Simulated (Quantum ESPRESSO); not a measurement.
# Infrared lines of PbF₂

Fluorocronite (PbF₂, space group Fm3̄m, No. 225), a = 6.000 Å. Zone-centre modes computed with PBE in Quantum ESPRESSO, at the computed lattice constants. Each line is drawn with a width of 8 cm⁻¹, chosen for the plot; the lines are those of transverse modes, and the longitudinal ones of polar modes lie higher.

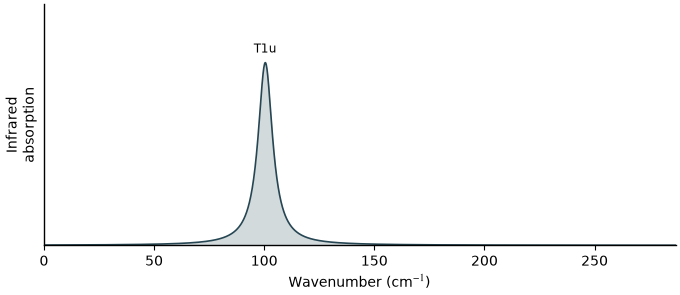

Of the 9 modes at the zone centre three are acoustic. The other 6 lie at two frequencies. Only the T1u mode at 100.5 cm⁻¹ shows in the infrared spectrum.

Wall times in the study that this comes from, which may hold more runs than are used here (PBE, PbF2, 3 atoms, k-mesh 8×8×8, cutoff 84 Ry), on shared hosts:

| program | run | hardware | wall time |
| --- | --- | --- | --- |
| Quantum ESPRESSO's pw.x | SCF | 4 MPI ranks of AMD EPYC 9B45 (Zen 5) | 8.9 s |
| Quantum ESPRESSO's ph.x | phonons by linear response | 4 MPI ranks of AMD EPYC 9B45 (Zen 5) | 2.5 min |
| Quantum ESPRESSO's dynmat.x | zone-centre modes, IR and Raman | 1 thread of AMD EPYC 9B45 (Zen 5) | 0.55 s |

Each time is that of one step. Some steps read the files of earlier runs, which need not all be listed here.

[This study's Quantum ESPRESSO runs used version 7.5.]
